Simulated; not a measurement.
# Magnetic state of EuAsPt from several starts

Wanted: the moments of EuAsPt and the energy of each order that was tried.

Method: LDA with U = 6 eV on Eu f; plane-wave spin-polarised DFT, collinear, default PAW files, self-consistent single point.

Experimental background.

For EuPtAs, tetragonal LaPtSi-type (Pb-flux-grown single crystal, field-polarised state, 2 K), “Complex magnetic phase diagram in noncentrosymmetric EuPtAs” (2021, arxiv:2111.03879) gives, by isothermal magnetisation: moment (saturated moment per Eu, field along c above 8.2 T) 7 μB [Field-polarised saturation moment along c, not the zero-field ordered moment of the …].

## (1) Set-up

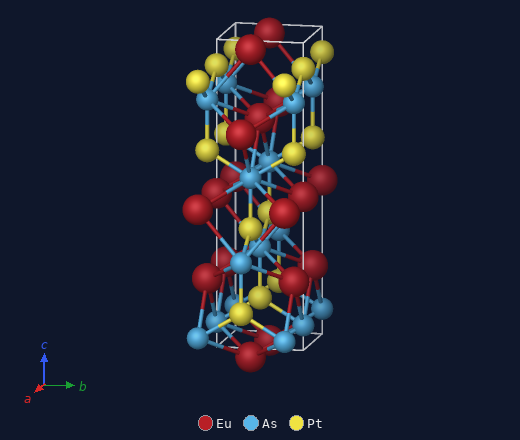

Start, viewed slightly off an axis; europium red, arsenic blue, platinum yellow. 2×1×1 cells are drawn. This picture shows the conventional cell, with its axes. Some periodic images of atoms are drawn too.

## (2) Order 1, typed as ferro ++

The first start has every moment pointing the same way.

input.yaml

```yaml
crystal:
  lattice:
    - [-2.1158131556, 2.1158131556, 7.4732050028]
    - [2.1158131556, -2.1158131556, 7.4732050028]
    - [2.1158131556, 2.1158131556, -7.4732050028]
  atoms:
    - { symbol: Eu, position: [0.74953758, 0.74953758, 0.0], spin: 7.0 }
    - { symbol: Eu, position: [0.49953758, 0.99953758, 0.5], spin: 7.0 }
    - { symbol: As, position: [0.33150603, 0.33150603, 0.0] }
    - { symbol: As, position: [0.08150603, 0.58150603, 0.5] }
    - { symbol: Pt, position: [0.91603045, 0.41603045, 0.5] }
    - { symbol: Pt, position: [0.16603045, 0.16603045, 0.0] }
magnetization:
  spin_polarized: true
kpoints:
  mp_grid: { grid: [14, 14, 14] }
hamiltonian:
  xc: lda
  hubbard:
    sites: [{ species: Eu, l: f, u_eff: 6.0 }]
    projectors: ortho-atomic
scf:
  occupations: { method: fermi_dirac, width: 0.1 }
  lower_state_search: "off"
checkpoint:
  write: ground.run
  compress: false
  write_wavefunctions: false
  write_every: 100000
```

The run is started by

```
dft run input.yaml --threads 8 --pin off --max-ram 15360MiB --backend cpu --events-out ev --progress --plain --runs-dir out
```

Numbers of over 12 decimals in the logs are rounded to 6 here.

What it wrote:

```text
basis.fft_grid_basis auto: the FFT boxes are laid along the combinations [[1, 0, 1], [0, 1, 1], [0, 0, 1]] of the cell's own vectors, 4.232, 4.232 and 8.050 Å long. The dense box has 30×30×54 points. Along the cell's own vectors, as sized, it would have 54×54×54, 3.24 times as many. Of the 8 symmetry operations that the crystal satisfies within crystal.symmetry.tolerance (time reversal apart; of a slab, those that ke [...]
Engine: dft, x86_64-unknown-linux-gnu
Pseudopotentials: kind: paw
Pseudopotential: Eu, paw, valence charge 17, recommended cutoff 420 eV (normal), Eu.paw
Pseudopotential: As, paw, valence charge 15, recommended cutoff 420 eV (normal), As.paw
Pseudopotential: Pt, paw, valence charge 18, recommended cutoff 420 eV (normal), Pt.paw
Functional definition: SPW92
  exchange = slater_x
  correlation = pw_c
Crystal: 6 atoms, lattice volume = 133.820 Å³
Basis set: ecut = 420 eV, 2585 PW (Γ), FFT grids on a1+a3, a2+a3, a3
Bands: 69, of which v1, the nominal top of the filled ones, is band 50 counted from 1 (49 counted from 0)
Symmetry: 8 space group operations
Space group: I41md (ITA 109), of the structure as read, at distance tolerance 5.1e-5 Å
Magnetic group: BNS 109.239 (UNI 899), of the structure as read, at distance tolerance 5.1e-5 Å
k-points: 244 of 2744 (time reversal used)
Non-local potential: Eu, projectors of the file, l = 0: 3, l = 1: 2, l = 2: 2, l = 3: 3
Non-local potential: As, projectors of the file, l = 0: 2, l = 1: 2, l = 2: 3, l = 3: 1
Non-local potential: Pt, projectors of the file, l = 0: 3, l = 1: 2, l = 2: 2, l = 3: 1
PAW form: soft (Blöchl's): semilocal exchange-correlation on the pseudo side does not see the compensation charge
PAW frozen core: Eu, regenerated for the run's functional, and the local potential with it (the file was generated under x = pbe(κ = 0.804, μ = 0.219515), c = pbe(β = 0.066725))
PAW frozen core: As, regenerated for the run's functional, and the local potential with it (the file was generated under x = pbe(κ = 0.804, μ = 0.219515), c = pbe(β = 0.066725))
PAW frozen core: Pt, regenerated for the run's functional, and the local potential with it (the file was generated under x = pbe(κ = 0.804, μ = 0.219515), c = pbe(β = 0.066725))
PAW one-centre angular grid: Eu, 590 points (default); XC on 64 Gauss nodes
PAW one-centre angular grid: As, 590 points (default); XC on 64 Gauss nodes
PAW one-centre angular grid: Pt, 590 points (default); XC on 64 Gauss nodes
Initial density: superposition of atomic densities (chi_scale 0.1, normalization cell)
Starting moments: Σ|m| = 14 μB on 2 of 6 sites
Initial wavefunctions: pseudopotential atomic-orbital guess
Functional: x = slater, c = lda
SCF iter   1: F=—  HF=-51172.995245 eV  |F-HF|=—  |Δ(HF+E_count)|=         —  Δρ=2.57e-1 (↑2.57e-1 ↓1.91e-1)  dr2=1.56e1  dr2_m=6.00e1  M=14.706 μB ∫|m|=15.002 μB  β_m=1.00  ethr=3.10e-3  ⟨swp⟩=5.9  Hψ=111920  notcnv=0  defer=81
preconditioner: auto → Kerker (q_TF=auto, 2.599 Å⁻¹)  [metal: Δε(μ)=0.001 eV  Ē_g=10.879 eV  σ=0.100 eV  W_gap=0.00  n_scr=42 (ndim 8)  ℏωp=24.9 eV  f_vac=0.000  D(μ)=3.50/eV (n_scr^D=24)]
spin=Collinear: Kerker preconditioning applied to the charge; magnetization (m = ρ↑ − ρ↓) channel mixes plain (no charge-response kernel on spin).
SCF iter   2: F=—  HF=-51157.639785 eV  |F-HF|=—  |Δ(HF+E_count)|=    1.54e1  Δρ=4.85e-2 (↑4.85e-2 ↓2.14e-2)  dr2=2.74e0  dr2_m=1.14e0  M=14.191 μB ∫|m|=14.526 μB  β_m=1.00  ethr=3.10e-3  ⟨swp⟩=3.3  Hψ=80001  notcnv=0  defer=3191
SCF iter   3: F=—  HF=-51163.894104 eV  |F-HF|=—  |Δ(HF+E_count)|=    6.25e0  Δρ=1.29e-2 (↑1.29e-2 ↓6.66e-3)  dr2=4.01e-1  dr2_m=2.84e-2  M=14.048 μB ∫|m|=14.331 μB  β_m=1.00  ethr=2.74e-3  ⟨swp⟩=3.9  Hψ=80045  notcnv=0  defer=3291
SCF iter   4: F=—  HF=-51168.470346 eV  |F-HF|=—  |Δ(HF+E_count)|=    4.58e0  Δρ=1.14e-2 (↑1.14e-2 ↓4.99e-3)  dr2=2.61e-1  dr2_m=4.09e-2  M=13.943 μB ∫|m|=14.218 μB  β_m=0.30  ethr=4.01e-4  ⟨swp⟩=3.9  Hψ=71965  notcnv=0  defer=3380
SCF iter   5: F=—  HF=-51172.159551 eV  |F-HF|=—  |Δ(HF+E_count)|=    3.69e0  Δρ=4.65e-3 (↑2.27e-3 ↓4.65e-3)  dr2=3.18e-2  dr2_m=1.10e-2  M=13.994 μB ∫|m|=14.253 μB  β_m=1.00  ethr=2.61e-4  ⟨swp⟩=2.3  Hψ=54337  notcnv=0  defer=3375
SCF iter   6: F=—  HF=-51173.418941 eV  |F-HF|=—  |Δ(HF+E_count)|=    1.26e0  Δρ=4.29e-3 (↑4.29e-3 ↓1.93e-3)  dr2=1.34e-2  dr2_m=7.33e-3  M=13.960 μB ∫|m|=14.222 μB  β_m=0.30  ethr=3.18e-5  ⟨swp⟩=2.6  Hψ=72763  notcnv=0  defer=3353
SCF iter   7: F=—  HF=-51173.924625 eV  |F-HF|=—  |Δ(HF+E_count)|=   5.06e-1  Δρ=7.51e-3 (↑7.51e-3 ↓1.14e-3)  dr2=5.26e-2  dr2_m=2.16e-2  M=13.916 μB ∫|m|=14.187 μB  β_m=0.30  ethr=1.34e-5  ⟨swp⟩=2.5  Hψ=59420  notcnv=0  defer=3346
SCF iter   8: F=—  HF=-51174.122648 eV  |F-HF|=—  |Δ(HF+E_count)|=   1.98e-1  Δρ=1.88e-3 (↑1.88e-3 ↓1.21e-3)  dr2=1.11e-3  dr2_m=2.82e-3  M=13.955 μB ∫|m|=14.215 μB  β_m=1.00  ethr=1.34e-5  ⟨swp⟩=2.4  Hψ=56879  notcnv=0  defer=3334
SCF iter   9: F=—  HF=-51174.243755 eV  |F-HF|=—  |Δ(HF+E_count)|=   1.21e-1  Δρ=2.79e-4 (↑2.78e-4 ↓2.79e-4)  dr2=1.64e-4  dr2_m=5.87e-5  M=13.961 μB ∫|m|=14.219 μB  β_m=1.00  ethr=1.11e-6  ⟨swp⟩=2.5  Hψ=53986  notcnv=0  defer=3334
SCF iter  10: F=—  HF=-51174.294347 eV  |F-HF|=—  |Δ(HF+E_count)|=   5.06e-2  Δρ=7.53e-4 (↑7.53e-4 ↓3.24e-4)  dr2=1.09e-3  dr2_m=9.36e-5  M=13.968 μB ∫|m|=14.222 μB  β_m=0.30  ethr=1.64e-7  ⟨swp⟩=2.5  Hψ=60661  notcnv=0  defer=3334
Mixer restart at iter 10: flushing history
spin-set hold released at iteration 10 (settled: charge residual and site-moment steps within their bounds): the magnetisation degrees of freedom join the quasi-Newton model from the next iteration; the mixer history was flushed
SCF iter  11: F=—  HF=-51174.318354 eV  |F-HF|=—  |Δ(HF+E_count)|=   2.40e-2  Δρ=3.64e-4 (↑2.34e-4 ↓3.64e-4)  dr2=2.71e-4  dr2_m=3.74e-5  M=13.966 μB ∫|m|=14.219 μB  β_m=0.60  ethr=1.64e-7  ⟨swp⟩=2.1  Hψ=53850  notcnv=0  defer=3334
SCF iter  12: F=—  HF=-51174.342629 eV  |F-HF|=—  |Δ(HF+E_count)|=   2.43e-2  Δρ=2.34e-4 (↑2.29e-4 ↓2.34e-4)  dr2=2.22e-4  dr2_m=1.28e-5  M=13.966 μB ∫|m|=14.217 μB  β_m=0.55  ethr=1.64e-7  ⟨swp⟩=3.0  Hψ=58231  notcnv=0  defer=3334
SCF iter  13: F=—  HF=-51174.342668 eV  |F-HF|=—  |Δ(HF+E_count)|=   3.92e-5  Δρ=2.40e-4 (↑2.40e-4 ↓1.35e-4)  dr2=1.01e-5  dr2_m=4.29e-5  M=13.963 μB ∫|m|=14.215 μB  β_m=0.76  ethr=1.64e-7  ⟨swp⟩=2.0  Hψ=47110  notcnv=0  defer=3334
SCF iter  14: F=—  HF=-51174.342668 eV  |F-HF|=—  |Δ(HF+E_count)|=   5.22e-7  Δρ=6.39e-5 (↑6.39e-5 ↓3.32e-5)  dr2=1.08e-6  dr2_m=2.82e-6  M=13.963 μB ∫|m|=14.215 μB  β_m=0.88  ethr=1.01e-8  ⟨swp⟩=2.0  Hψ=53419  notcnv=0  defer=3334
SCF iter  15: F=—  HF=-51174.342669 eV  |F-HF|=—  |Δ(HF+E_count)|=   9.28e-7  Δρ=4.23e-6 (↑4.23e-6 ↓3.28e-6)  dr2=1.21e-7  dr2_m=1.39e-9  M=13.963 μB ∫|m|=14.215 μB  β_m=0.80  ethr=1.08e-9  ⟨swp⟩=2.1  Hψ=51664  notcnv=0  defer=3333
SCF iter  16: F=-51174.342669 eV  HF=-51174.342669 eV  |F-HF|=2.40e-8  |Δ(HF+E_count)|=   7.58e-8  Δρ=2.11e-6 (↑2.09e-6 ↓2.11e-6)  dr2=2.92e-8  dr2_m=2.24e-9  M=13.963 μB ∫|m|=14.215 μB  ethr=1.00e-10  ⟨swp⟩=12.6  Hψ=144014  notcnv=0
SCF 1 converged in 16 iterations: F = -51174.342669 eV  dr2 = 2.92e-8
  greatest PAW one-centre occupation: 1.000 electrons in one spin orbital (limit 2), on the Eu atom at site 1 (counted from 0), in its partial waves of l = 0
SCF converged after 16 iterations
Magnetization: 13.9634 μB (56.9817 up, 43.0183 down)
Absolute magnetization: 14.2127 μB (∫|ρ↑−ρ↓|, with the PAW one-centre terms)
Spin contamination: 0.1447 ħ² per cell (⟨S²⟩ above its minimum at these occupations)
Per-site moments (μB) at R_I (Å): [(6.891467, 1.333740), (6.891467, 1.333740), (-0.024072, 1.016516), (-0.024072, 1.016516), (-0.030736, 1.016516), (-0.030736, 1.016516)]
Free energy (F): -51174.342669 eV
Harris-Foulkes:  -51174.342669 eV  (|F-HF|=2.40e-8)
Internal energy: -51174.260213 eV  (E = F + TS)
E sigma→0 (E₀):  -51174.301441 eV
Entropy (-TS):   -0.082457 eV (-13.743 meV/atom)
Fermi energy:    13.837617 eV
--- Per-component energies (eV) ---
  E_band       = -873.822062
  E_kinetic    = 2192.443683
  E_local      = -11035.341731  (includes V_loc(G=0)·N_el)
  E_nonlocal   = 58.542904
  E_hartree    = 4864.780751
  E_xc         = -1031.200721
  E_vxc        = -1171.266489  (∫ρ·V_xc dr)
  E_hubbard    = 0.484851  (on-site DFT+U / exact-exchange correction)
  E_vhub       = -40.688783  (the Hubbard potential's part of the band-sum identity)
  E_paw        = -34251.510499  (= ΣΔE_a)
  E_vpaw       = -607.072910  (= ΣTr[D̂ρ^β])
  E_aug_tail   = 0.000342  (compensation charges beyond the density's cutoff)
  E_ewald      = -11979.807769
  E_core_change = 7.347976  (= ΣΔE_core)
  E_smearing   = -0.082457  (= −TS)
  E_closure    = 0.000000  (closes the sum)
  Σ components = -51174.342669   (vs F -51174.342669, Δ=0.00e0)
Occupation matrices written to <dir>
```

Wall time 67 s (8 threads of Intel Xeon 6975P-C (Granite Rapids), shared host); peak memory 3.6 GiB.

Site moment by atom:

```
atom  site moment (μB)
 Eu1              6.89
 Eu2              6.89
 As3             -0.02
 As4             -0.02
 Pt5             -0.03
 Pt6             -0.03
```

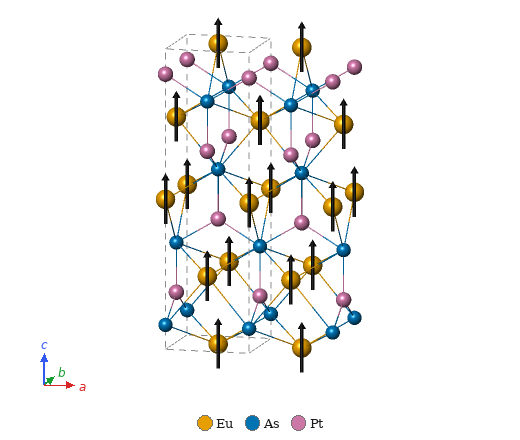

Site moment as arrows, the longest 6.89 μB. Up and down stand for the sign. Arrows give size and sign along the axis of quantisation, drawn up and down the page. 2×1×1 conventional cells are drawn. Some periodic images of atoms are drawn too.

The run ends ferromagnetic, with moments up to 6.89 μB.

## (3) Start 2: antiferro q=(0,0,1/2) +−+−

Wavevectors q are in fractions of the reciprocal vectors of the first cell as typed.

Opposed moments come next; the k mesh has the same density, so that energies compare.

This order needs a doubled cell of 12 atoms.

input.yaml, the sections that differ from step 2:

```yaml
crystal:
  lattice:
    - [-2.1158131556, 2.1158131556, 7.4732050028]
    - [2.1158131556, -2.1158131556, 7.4732050028]
    - [4.2316263112, 4.2316263112, -14.9464100056]
  atoms:
    - { symbol: Eu, position: [0.74953758, 0.74953758, 0.0], spin: 7.0 }
    - { symbol: Eu, position: [0.74953758, 0.74953758, 0.5], spin: -7.0 }
    - { symbol: Eu, position: [0.49953758, 0.99953758, 0.25], spin: 7.0 }
    - { symbol: Eu, position: [0.49953758, 0.99953758, 0.75], spin: -7.0 }
    - { symbol: As, position: [0.33150603, 0.33150603, 0.0] }
    - { symbol: As, position: [0.33150603, 0.33150603, 0.5] }
    - { symbol: As, position: [0.08150603, 0.58150603, 0.25] }
    - { symbol: As, position: [0.08150603, 0.58150603, 0.75] }
    - { symbol: Pt, position: [0.91603045, 0.41603045, 0.25] }
    - { symbol: Pt, position: [0.91603045, 0.41603045, 0.75] }
    - { symbol: Pt, position: [0.16603045, 0.16603045, 0.0] }
    - { symbol: Pt, position: [0.16603045, 0.16603045, 0.5] }
kpoints:
  mp_grid: { grid: [14, 14, 7] }
# magnetization, hamiltonian, scf, checkpoint: as in step 2
```

What it wrote:

```text
Engine: dft, x86_64-unknown-linux-gnu
Pseudopotentials: kind: paw
Pseudopotential: Eu, paw, valence charge 17, recommended cutoff 420 eV (normal), Eu.paw
Pseudopotential: As, paw, valence charge 15, recommended cutoff 420 eV (normal), As.paw
Pseudopotential: Pt, paw, valence charge 18, recommended cutoff 420 eV (normal), Pt.paw
Functional definition: SPW92
  exchange = slater_x
  correlation = pw_c
Crystal: 12 atoms, lattice volume = 267.640 Å³
Basis set: ecut = 420 eV, 5195 PW (Γ)
Bands: 137, of which v1, the nominal top of the filled ones, is band 100 counted from 1 (99 counted from 0)
Symmetry: 2 space group operations
Space group: Pc (ITA 7), of the structure as read, at distance tolerance 6.4e-5 Å
Magnetic group: BNS 7.30 (UNI 37), of the structure as read, at distance tolerance 6.4e-5 Å
k-points: 400 of 1372 (time reversal used)
Non-local potential: Eu, projectors of the file, l = 0: 3, l = 1: 2, l = 2: 2, l = 3: 3
Non-local potential: As, projectors of the file, l = 0: 2, l = 1: 2, l = 2: 3, l = 3: 1
Non-local potential: Pt, projectors of the file, l = 0: 3, l = 1: 2, l = 2: 2, l = 3: 1
PAW form: soft (Blöchl's): semilocal exchange-correlation on the pseudo side does not see the compensation charge
PAW frozen core: Eu, regenerated for the run's functional, and the local potential with it (the file was generated under x = pbe(κ = 0.804, μ = 0.219515), c = pbe(β = 0.066725))
PAW frozen core: As, regenerated for the run's functional, and the local potential with it (the file was generated under x = pbe(κ = 0.804, μ = 0.219515), c = pbe(β = 0.066725))
PAW frozen core: Pt, regenerated for the run's functional, and the local potential with it (the file was generated under x = pbe(κ = 0.804, μ = 0.219515), c = pbe(β = 0.066725))
PAW one-centre angular grid: Eu, 590 points (default); XC on 64 Gauss nodes
PAW one-centre angular grid: As, 590 points (default); XC on 64 Gauss nodes
PAW one-centre angular grid: Pt, 590 points (default); XC on 64 Gauss nodes
Initial density: superposition of atomic densities (chi_scale 0.1, normalization cell)
Starting moments: Σ|m| = 28 μB on 4 of 12 sites
Starting magnetic order: antiferromagnet; a translation exchanges its spin sublattices: spin-degenerate at every k-point
Initial wavefunctions: pseudopotential atomic-orbital guess
Functional: x = slater, c = lda
iter 1 solved again at ethr=1.53e-2 eV; its pass at ethr=1.00e-1 eV (dr2=3.06e1 eV) is discarded
SCF iter   1: F=—  HF=-102346.091059 eV  |F-HF|=—  |Δ(HF+E_count)|=         —  Δρ=2.26e-1 (↑2.26e-1 ↓2.26e-1)  dr2=3.08e1  dr2_m=1.20e2  M=0.000 μB ∫|m|=29.631 μB  β_m=1.00  ethr=1.53e-2  ⟨swp⟩=2.2  Hψ=244974  notcnv=0
preconditioner: auto → Kerker (q_TF=auto, 2.599 Å⁻¹)  [metal: Δε(μ)=0.005 eV  Ē_g=10.784 eV  σ=0.100 eV  W_gap=0.01  n_scr=84 (ndim 8)  ℏωp=24.9 eV  f_vac=0.000  D(μ)=6.38/eV (n_scr^D=38)]
spin=Collinear: Kerker preconditioning applied to the charge; magnetization (m = ρ↑ − ρ↓) channel mixes plain (no charge-response kernel on spin).
SCF iter   2: F=—  HF=-102315.768135 eV  |F-HF|=—  |Δ(HF+E_count)|=    3.03e1  Δρ=3.84e-2 (↑3.84e-2 ↓3.84e-2)  dr2=5.95e0  dr2_m=2.34e0  M=0.000 μB ∫|m|=28.852 μB  β_m=1.00  ethr=1.53e-2  ⟨swp⟩=6.7  Hψ=136621  notcnv=0  defer=2
SCF iter   3: F=—  HF=-102326.536315 eV  |F-HF|=—  |Δ(HF+E_count)|=    1.08e1  Δρ=9.11e-3 (↑9.11e-3 ↓9.11e-3)  dr2=6.31e-1  dr2_m=4.30e-2  M=0.000 μB ∫|m|=28.510 μB  β_m=1.00  ethr=2.97e-3  ⟨swp⟩=6.9  Hψ=161423  notcnv=0  defer=285
SCF iter   4: F=—  HF=-102336.963979 eV  |F-HF|=—  |Δ(HF+E_count)|=    1.04e1  Δρ=4.87e-3 (↑4.87e-3 ↓4.87e-3)  dr2=1.68e-1  dr2_m=2.79e-2  M=0.000 μB ∫|m|=28.378 μB  β_m=0.30  ethr=3.15e-4  ⟨swp⟩=7.7  Hψ=164660  notcnv=0  defer=39
SCF iter   5: F=—  HF=-102344.265443 eV  |F-HF|=—  |Δ(HF+E_count)|=    7.30e0  Δρ=4.50e-3 (↑4.50e-3 ↓4.50e-3)  dr2=2.26e-2  dr2_m=4.03e-2  M=0.000 μB ∫|m|=28.355 μB  β_m=0.30  ethr=8.39e-5  ⟨swp⟩=6.8  Hψ=152778  notcnv=0  defer=76
Mixer restart at iter 5: flushing history
spin-set hold released at iteration 5 (site moments contracting): the magnetisation degrees of freedom join the quasi-Newton model from the next iteration; the mixer history was flushed
SCF iter   6: F=—  HF=-102346.649052 eV  |F-HF|=—  |Δ(HF+E_count)|=    2.38e0  Δρ=4.67e-3 (↑4.67e-3 ↓4.67e-3)  dr2=1.32e-2  dr2_m=4.75e-2  M=0.000 μB ∫|m|=28.324 μB  β_m=0.61  ethr=1.13e-5  ⟨swp⟩=7.8  Hψ=147867  notcnv=0  defer=605
SCF iter   7: F=—  HF=-102348.680991 eV  |F-HF|=—  |Δ(HF+E_count)|=    2.03e0  Δρ=1.11e-3 (↑1.11e-3 ↓1.11e-3)  dr2=2.82e-3  dr2_m=2.53e-3  M=0.000 μB ∫|m|=28.306 μB  β_m=0.63  ethr=6.62e-6  ⟨swp⟩=7.6  Hψ=164783  notcnv=0  defer=504
SCF iter   8: F=—  HF=-102348.687978 eV  |F-HF|=—  |Δ(HF+E_count)|=   6.99e-3  Δρ=1.20e-3 (↑1.20e-3 ↓1.20e-3)  dr2=3.99e-3  dr2_m=2.51e-3  M=0.000 μB ∫|m|=28.285 μB  β_m=0.65  ethr=1.41e-6  ⟨swp⟩=5.6  Hψ=135680  notcnv=0  defer=156
SCF iter   9: F=—  HF=-102348.687172 eV  |F-HF|=—  |Δ(HF+E_count)|=   8.06e-4  Δρ=3.09e-4 (↑3.09e-4 ↓3.09e-4)  dr2=3.36e-4  dr2_m=1.82e-4  M=0.000 μB ∫|m|=28.297 μB  β_m=0.82  ethr=1.41e-6  ⟨swp⟩=3.5  Hψ=111510  notcnv=0  defer=209
SCF iter  10: F=—  HF=-102348.686744 eV  |F-HF|=—  |Δ(HF+E_count)|=   4.29e-4  Δρ=6.84e-5 (↑6.84e-5 ↓6.84e-5)  dr2=7.53e-5  dr2_m=3.93e-6  M=0.000 μB ∫|m|=28.300 μB  β_m=0.91  ethr=1.68e-7  ⟨swp⟩=3.3  Hψ=107891  notcnv=0  defer=61
SCF iter  11: F=—  HF=-102348.686738 eV  |F-HF|=—  |Δ(HF+E_count)|=   5.34e-6  Δρ=2.97e-5 (↑2.97e-5 ↓2.97e-5)  dr2=1.82e-5  dr2_m=4.14e-8  M=0.000 μB ∫|m|=28.301 μB  β_m=0.86  ethr=3.77e-8  ⟨swp⟩=4.0  Hψ=119022  notcnv=0  defer=7
Error: SIGTERM received: cancelled by the caller after 11 completed SCF iterations
```

Wall time 7.5 min (8 threads); peak memory 15 GiB.

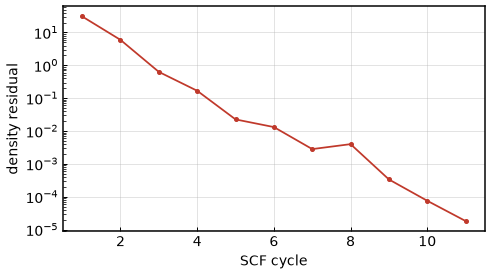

Residual by cycle in this run.

The run was cut off at its time limit.

After 11 cycles the residual stands at 1.8e-5.

The program's message: “Error: SIGTERM received: cancelled by the caller after 11 completed SCF iterations”

(Part 1 of 2 ends here.)

[Logs and program files are shortened in this print: banners, set-up blocks, solver, clock and traceback lines can be left out without a mark of their own.]

[Logs are printed without paths, hosts, clocks, repeated set-up lines and the standing remarks that a program may print on its own settings, such as how far it seeks lower states.]

[Hosts, paths, dates, database ids (printed as entryN), source tags and the programs' standing remarks are cut or masked in the printed files.]

[Where a cell is said to come from a database of computed structures, the database is the Materials Project.]
